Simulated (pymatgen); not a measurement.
# X-ray and neutron powder patterns of AlH₃

AlH₃, orthorhombic, space group Pnnm (No. 58), with a = 5.381 Å, b = 7.356 Å and c = 5.775 Å. Both patterns were computed from this one structure by kinematic theory, for Cu Kα radiation (1.5418 Å) and neutrons of 1.909 Å (nuclear scattering alone). The axis d doesn’t depend on the wavelength, so lines of the same planes stand at the same place.

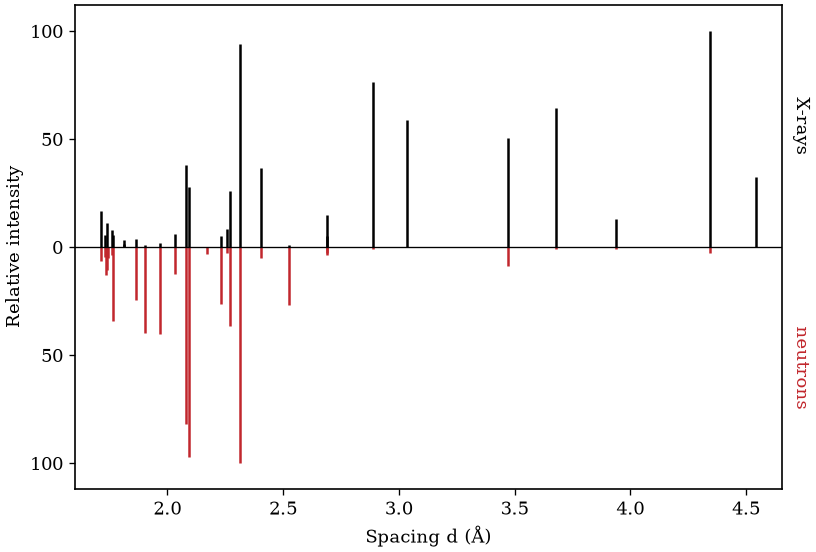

In the range that both cover, (110) (d = 4.343 Å) is the strongest line with X-rays and (211) (d = 2.315 Å) with neutrons. (122) goes from 28 % with X-rays to 97 % with neutrons. (110) goes from 100 % with X-rays to 3 % with neutrons. X-rays scatter from electrons, so Al with 13 of them outweighs H with 1, and the atoms' scattering falls off towards small d. Neutrons scatter from nuclei, without such a fall-off, and with scattering lengths that have nothing to do with the number of electrons: 3.4 fm for Al and −3.7 fm for H. The negative sign of H means a phase opposite to that of the other nuclei. The X-ray pattern was computed with the atoms at rest, the neutron pattern with B factors of 0.7 to 1.1 Å². Both patterns are scaled to their strongest line in the range shown; lines under about 0.5 % are missing.

What the underlying runs cost (pymatgen, AlH3), all on 1 thread of AMD EPYC 7R43 (Zen 3), shared host:

| run | wall time |
| --- | --- |
| X-ray powder pattern | 2.9 s |
| neutron powder pattern | 2.8 s |
